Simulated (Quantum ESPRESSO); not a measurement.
Run report: Ga, band-structure run

The run: band-structure run of Ga (P2₁/m, 2 atoms in the cell). Method and program: Kohn-Sham DFT of a periodic cell, PBEsol, spin-orbit coupling, PseudoDojo 0.4 FR PBEsol standard, no spin polarisation (Quantum ESPRESSO 7.5).

The structure derives from a Materials Project entry.

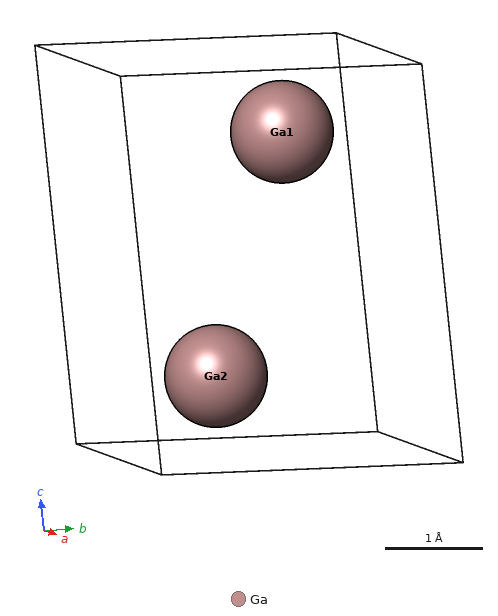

**Figure 1.** The structure (ball-and-stick view of the cell of the calculation, seen slightly off an axis; atoms are numbered from 1 in the order of the input). An atom can appear more than once, as a periodic image. Near neighbours in the periodic cell (some may lie outside the picture): Ga has 8 Ga at 2.71 to 2.84 Å.

Results in brief:

- outcome: converged
- space group (tolerance 0.01 Å): P2₁/m (11)
- electrons treated: 26
- free energy: −4154.5387 eV
- Fermi energy: 11.193 eV
- gap on the k-point mesh: none (metallic)
- pressure: −0.55 GPa
- largest force (length of the vector): 0.074 eV/Å
- hardware: 2 threads of Intel Xeon @ 2.50GHz (Skylake/Cascade Lake), 189 GiB of memory available, shared host
- wall time: 13 min (CPU time 25 min)
- peak memory: 0.86 GiB

Input:
```
&CONTROL
  calculation = 'scf'
  prefix = 'pwscf'
  outdir = './tmp'
  pseudo_dir = './pseudo'
  tprnfor = .true.
  tstress = .true.
  disk_io = 'low'
/
&SYSTEM
  ibrav = 0
  celldm(1) = 8
  nat = 2
  ntyp = 1
  ecutwfc = 80
  nbnd = 40
  occupations = 'smearing'
  smearing = 'fd'
  degauss = 0.00367493
  noncolin = .true.
  lspinorb = .true.
/
&ELECTRONS
  conv_thr = 4d-10
  electron_maxstep = 120
  mixing_beta = 0.5
/
ATOMIC_SPECIES
Ga    69.7230 Ga.upf
CELL_PARAMETERS alat
  0.6563070998841   0.0000000000000   0.0000000000000
  0.0000000000000   0.7751677326581   0.0000000000000
 -0.3173396054574   0.0000000000000   0.9425654332059
ATOMIC_POSITIONS crystal
Ga     0.1345962700    0.7500000000    0.7701668300
Ga     0.8654037300    0.2500000000    0.2298331700
K_POINTS automatic
10 8 7 0 0 0
```

File pp_density.in:
```
&INPUTPP
  prefix = 'pwscf'
  outdir = './tmp'
  filplot = 'density.dat'
  plot_num = 0
/
&PLOT
  nfile = 1
  filepp(1) = 'density.dat'
  iflag = 3
  output_format = 6
  fileout = 'density.cube'
/
```

File pp_potential.in:
```
&INPUTPP
  prefix = 'pwscf'
  outdir = './tmp'
  filplot = 'potential.dat'
  plot_num = 11
/
&PLOT
  nfile = 1
  filepp(1) = 'potential.dat'
  iflag = 3
  output_format = 6
  fileout = 'potential.cube'
/
```

File bands.in:
```
&CONTROL
  calculation = 'bands'
  prefix = 'pwscf'
  outdir = './tmp'
  pseudo_dir = './pseudo'
  disk_io = 'low'
  verbosity = 'high'
/
&SYSTEM
  ibrav = 0
  celldm(1) = 8
  nat = 2
  ntyp = 1
  ecutwfc = 80
  nbnd = 40
  occupations = 'smearing'
  smearing = 'fd'
  degauss = 0.00367493
  noncolin = .true.
  lspinorb = .true.
/
&ELECTRONS
  conv_thr = 1d-08
  electron_maxstep = 120
  mixing_beta = 0.5
  diago_full_acc = .true.
  startingwfc = 'random'
/
ATOMIC_SPECIES
Ga    69.7230 Ga.upf
CELL_PARAMETERS alat
  0.6563070998841   0.0000000000000   0.0000000000000
  0.0000000000000   0.7751677326581   0.0000000000000
 -0.3173396054574   0.0000000000000   0.9425654332059
ATOMIC_POSITIONS crystal
Ga     0.1345962700    0.7500000000    0.7701668300
Ga     0.8654037300    0.2500000000    0.2298331700
K_POINTS crystal
60
 0.0000000000  0.0000000000  0.0000000000 1
 0.0000000000  0.0000000000  0.1000000000 1
 0.0000000000  0.0000000000  0.2000000000 1
 0.0000000000  0.0000000000  0.3000000000 1
 0.0000000000  0.0000000000  0.4000000000 1
 0.0000000000  0.0000000000  0.5000000000 1
-0.0732436377  0.0000000000  0.5354149865 1
-0.1464872753  0.0000000000  0.5708299730 1
-0.2197309130  0.0000000000  0.6062449595 1
-0.2929745507  0.0000000000  0.6416599460 1
-0.3662181883  0.0000000000  0.6770749325 1
-0.4394618260  0.0000000000  0.7124899190 1
-0.4697309130  0.0000000000  0.6062449595 1
-0.5000000000  0.0000000000  0.5000000000 1
-0.5000000000  0.0714285714  0.5000000000 1
-0.5000000000  0.1428571429  0.5000000000 1
-0.5000000000  0.2142857143  0.5000000000 1
-0.5000000000  0.2857142857  0.5000000000 1
-0.5000000000  0.3571428571  0.5000000000 1
-0.5000000000  0.4285714286  0.5000000000 1
-0.5000000000  0.5000000000  0.5000000000 1
-0.5302690870  0.5000000000  0.3937550405 1
-0.5605381740  0.5000000000  0.2875100810 1
-0.5403587827  0.5000000000  0.1916733874 1
-0.5201793913  0.5000000000  0.0958366937 1
-0.5000000000  0.5000000000  0.0000000000 1
-0.5000000000  0.4285714286  0.0000000000 1
-0.5000000000  0.3571428571  0.0000000000 1
-0.5000000000  0.2857142857  0.0000000000 1
-0.5000000000  0.2142857143  0.0000000000 1
-0.5000000000  0.1428571429  0.0000000000 1
-0.5000000000  0.0714285714  0.0000000000 1
-0.5000000000  0.0000000000  0.0000000000 1
-0.5201793913  0.0000000000  0.0958366937 1
-0.5403587827  0.0000000000  0.1916733874 1
-0.5605381740  0.0000000000  0.2875100810 1
-0.4394618260  0.5000000000  0.7124899190 1
-0.3845290977  0.5000000000  0.6859286791 1
-0.3295963695  0.5000000000  0.6593674392 1
-0.2746636412  0.5000000000  0.6328061994 1
-0.2197309130  0.5000000000  0.6062449595 1
-0.1647981847  0.5000000000  0.5796837196 1
-0.1098654565  0.5000000000  0.5531224797 1
-0.0549327282  0.5000000000  0.5265612399 1
 0.0000000000  0.5000000000  0.5000000000 1
 0.0000000000  0.5000000000  0.4166666667 1
 0.0000000000  0.5000000000  0.3333333333 1
 0.0000000000  0.5000000000  0.2500000000 1
 0.0000000000  0.5000000000  0.1666666667 1
 0.0000000000  0.5000000000  0.0833333333 1
 0.0000000000  0.5000000000  0.0000000000 1
 0.0000000000  0.0000000000  0.5000000000 1
 0.0000000000  0.0625000000  0.5000000000 1
 0.0000000000  0.1250000000  0.5000000000 1
 0.0000000000  0.1875000000  0.5000000000 1
 0.0000000000  0.2500000000  0.5000000000 1
 0.0000000000  0.3125000000  0.5000000000 1
 0.0000000000  0.3750000000  0.5000000000 1
 0.0000000000  0.4375000000  0.5000000000 1
 0.0000000000  0.5000000000  0.5000000000 1
```

Launched with:
```bash
OMP_NUM_THREADS=1 mpirun -n 2 pw.x -nk 2 -in pw.in > pw.out
OMP_NUM_THREADS=1 mpirun -n 1 pp.x -in pp_density.in > pp_density.out
OMP_NUM_THREADS=1 mpirun -n 1 pp.x -in pp_potential.in > pp_potential.out
OMP_NUM_THREADS=1 mpirun -n 2 pw.x -nk 2 -in bands.in > bands.out
```

Log:
```
This program is part of the open-source Quantum ESPRESSO suite
     for quantum simulation of materials; please cite
         "P. Giannozzi et al., J. Phys.:Condens. Matter 21 395502 (2009);
         "P. Giannozzi et al., J. Phys.:Condens. Matter 29 465901 (2017);
         "P. Giannozzi et al., J. Chem. Phys. 152 154105 (2020);
          URL
     in publications or presentations arising from this work. More details at

     Message from routine setup:
     using ibrav=0 with symmetry is DISCOURAGED, use correct ibrav instead

     K-points division:     npool     =       2
     Subspace diagonalization in iterative solution of the eigenvalue problem:
     a serial algorithm will be used

     G-vector sticks info
     --------------------
     sticks:   dense  smooth     PW     G-vecs:    dense   smooth      PW
     Sum         827     827    255                23705    23705    3947

     Using Slab Decomposition

     bravais-lattice index     =            0
     lattice parameter (alat)  =       8.0000  a.u.
     unit-cell volume          =     245.5185 (a.u.)^3
     number of atoms/cell      =            2
     number of atomic types    =            1
     number of electrons       =        26.00
     number of Kohn-Sham states=           40
     kinetic-energy cutoff     =      80.0000  Ry
     charge density cutoff     =     320.0000  Ry
     scf convergence threshold =      4.0E-10
     mixing beta               =       0.5000
     number of iterations used =            8  plain     mixing
     Exchange-correlation= PBESOL
                           (   1   4  10   8   0   0   0)
     Non magnetic calculation with spin-orbit

     celldm(1)=   8.000000  celldm(2)=   0.000000  celldm(3)=   0.000000
     celldm(4)=   0.000000  celldm(5)=   0.000000  celldm(6)=   0.000000

     crystal axes: (cart. coord. in units of alat)
               a(1) = (   0.656307   0.000000   0.000000 )
               a(2) = (   0.000000   0.775168   0.000000 )
               a(3) = (  -0.317340   0.000000   0.942565 )

     reciprocal axes: (cart. coord. in units 2 pi/alat)
               b(1) = (  1.523677 -0.000000  0.512986 )
               b(2) = (  0.000000  1.290043 -0.000000 )
               b(3) = (  0.000000  0.000000  1.060934 )

     PseudoPot. # 1 for Ga read from file:
     Ga.upf
     Pseudo is Norm-conserving + core correction, Zval = 13.0
     Generated using ONCVPSP code by D. R. Hamann
     Using radial grid of 1902 points, 10 beta functions with:
                l(1) =   0
                l(2) =   0
                l(3) =   1
                l(4) =   1
                l(5) =   1
                l(6) =   1
                l(7) =   2
                l(8) =   2
                l(9) =   2
               l(10) =   2

     atomic species   valence    mass     pseudopotential
     Ga               13.00    69.72300     Ga( 1.00)

      4 Sym. Ops., with inversion, found ( 2 have fractional translation)

   Cartesian axes

     site n.     atom                  positions (alat units)
         1        Ga     tau(   1) = (  -0.1560680   0.5813758   0.7259326  )
         2        Ga     tau(   2) = (   0.4950354   0.1937919   0.2166328  )

     number of k points=   180  Fermi-Dirac smearing, width (Ry)=  0.0037

     Number of k-points >= 100: set verbosity='high' to print them.

     Dense  grid:    23705 G-vectors     FFT dimensions: (  30,  36,  45)

     Initial potential from superposition of free atoms

     starting charge      25.9951, renormalised to      26.0000
     Starting wfcs are   36 randomized atomic wfcs +    4 random wfcs

     Self-consistent Calculation

     iteration #  1     ecut=    80.00 Ry     beta= 0.50
     Davidson diagonalization with overlap
     ethr =  1.00E-02,  avg # of iterations =  3.9

     Threshold (ethr) on eigenvalues was too large:
     Diagonalizing with lowered threshold

     Davidson diagonalization with overlap
     ethr =  6.07E-05,  avg # of iterations =  4.5

     total energy              =    -305.35087286 Ry
     estimated scf accuracy    <       0.01635699 Ry

     iteration #  2     ecut=    80.00 Ry     beta= 0.50
     Davidson diagonalization with overlap
     ethr =  6.29E-05,  avg # of iterations =  2.0

     total energy              =    -305.35282286 Ry
     estimated scf accuracy    <       0.00132654 Ry

     iteration #  3     ecut=    80.00 Ry     beta= 0.50
     Davidson diagonalization with overlap
     ethr =  5.10E-06,  avg # of iterations =  2.5

     total energy              =    -305.35295465 Ry
     estimated scf accuracy    <       0.00019360 Ry

     iteration #  4     ecut=    80.00 Ry     beta= 0.50
     Davidson diagonalization with overlap
     ethr =  7.45E-07,  avg # of iterations =  1.2

     total energy              =    -305.35296101 Ry
     estimated scf accuracy    <       0.00000950 Ry

     iteration #  5     ecut=    80.00 Ry     beta= 0.50
     Davidson diagonalization with overlap
     ethr =  3.66E-08,  avg # of iterations =  2.0

     total energy              =    -305.35296302 Ry
     estimated scf accuracy    <       0.00000048 Ry

     iteration #  6     ecut=    80.00 Ry     beta= 0.50
     Davidson diagonalization with overlap
     ethr =  1.84E-09,  avg # of iterations =  2.4

     total energy              =    -305.35296315 Ry
     estimated scf accuracy    <       0.00000003 Ry

     iteration #  7     ecut=    80.00 Ry     beta= 0.50
     Davidson diagonalization with overlap
     ethr =  1.07E-10,  avg # of iterations =  2.1

     total energy              =    -305.35296315 Ry
     estimated scf accuracy    <          8.5E-10 Ry

     iteration #  8     ecut=    80.00 Ry     beta= 0.50
     Davidson diagonalization with overlap
     ethr =  3.28E-12,  avg # of iterations =  3.3

     End of self-consistent calculation

     Number of k-points >= 100: set verbosity='high' to print the bands.

     the Fermi energy is    11.1929 ev

!    total energy              =    -305.35296316 Ry
     estimated scf accuracy    <          3.9E-11 Ry
     smearing contrib. (-TS)   =      -0.00030435 Ry
     internal energy E=F+TS    =    -305.35265880 Ry

     The total energy is F=E-TS. E is the sum of the following terms:
     one-electron contribution =    -107.46627282 Ry
     hartree contribution      =      79.31701165 Ry
     xc contribution           =     -82.79098548 Ry
     ewald contribution        =    -194.41241214 Ry

     convergence has been achieved in   8 iterations

     Forces acting on atoms (cartesian axes, Ry/au):

     atom    1 type  1   force =    -0.00033755    0.00000000   -0.00285363
     atom    2 type  1   force =     0.00033755    0.00000000    0.00285363

     Total force =     0.004064     Total SCF correction =     0.000003

     Computing stress (Cartesian axis) and pressure

          total   stress  (Ry/bohr**3)                   (kbar)     P=       -5.50
   0.00000519   0.00000000  -0.00002784            0.76        0.00       -4.10
   0.00000000  -0.00010843   0.00000000            0.00      -15.95        0.00
  -0.00002784   0.00000000  -0.00000892           -4.10        0.00       -1.31

=------------------------------------------------------------------------------=
   JOB DONE.
=------------------------------------------------------------------------------=
```

File pp_density.out:
```
This program is part of the open-source Quantum ESPRESSO suite
     for quantum simulation of materials; please cite
         "P. Giannozzi et al., J. Phys.:Condens. Matter 21 395502 (2009);
         "P. Giannozzi et al., J. Phys.:Condens. Matter 29 465901 (2017);
         "P. Giannozzi et al., J. Chem. Phys. 152 154105 (2020);
          URL
     in publications or presentations arising from this work. More details at

     ./tmp/pwscf.save/

     IMPORTANT: XC functional enforced from input :
     Exchange-correlation= PBESOL
                           (   1   4  10   8   0   0   0)
     Any further DFT definition will be discarded
     Please, verify this is what you really want

     G-vector sticks info
     --------------------
     sticks:   dense  smooth     PW     G-vecs:    dense   smooth      PW
     Sum         827     827    255                23705    23705    3947

     Using Slab Decomposition

     Calling punch_plot, plot_num =   0
     Writing data to file  density.dat
     Reading data from file  density.dat

     Writing data to be plotted to file density.cube
     Plot Type: 3D                     Output format: Gaussian cube

=------------------------------------------------------------------------------=
   JOB DONE.
=------------------------------------------------------------------------------=
```

File pp_potential.out:
```
This program is part of the open-source Quantum ESPRESSO suite
     for quantum simulation of materials; please cite
         "P. Giannozzi et al., J. Phys.:Condens. Matter 21 395502 (2009);
         "P. Giannozzi et al., J. Phys.:Condens. Matter 29 465901 (2017);
         "P. Giannozzi et al., J. Chem. Phys. 152 154105 (2020);
          URL
     in publications or presentations arising from this work. More details at

     ./tmp/pwscf.save/

     IMPORTANT: XC functional enforced from input :
     Exchange-correlation= PBESOL
                           (   1   4  10   8   0   0   0)
     Any further DFT definition will be discarded
     Please, verify this is what you really want

     G-vector sticks info
     --------------------
     sticks:   dense  smooth     PW     G-vecs:    dense   smooth      PW
     Sum         827     827    255                23705    23705    3947

     Using Slab Decomposition

     Calling punch_plot, plot_num =  11
     Writing data to file  potential.dat
     Reading data from file  potential.dat

     Writing data to be plotted to file potential.cube
     Plot Type: 3D                     Output format: Gaussian cube

=------------------------------------------------------------------------------=
   JOB DONE.
=------------------------------------------------------------------------------=
```

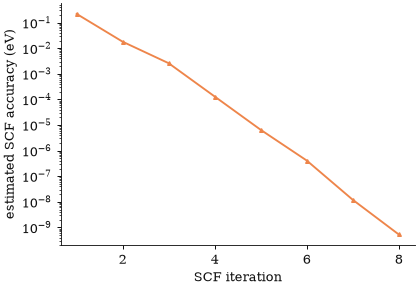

**Figure 2.** Convergence of the self-consistent field: estimated SCF accuracy against the iteration. The field takes 8 iterations in all.
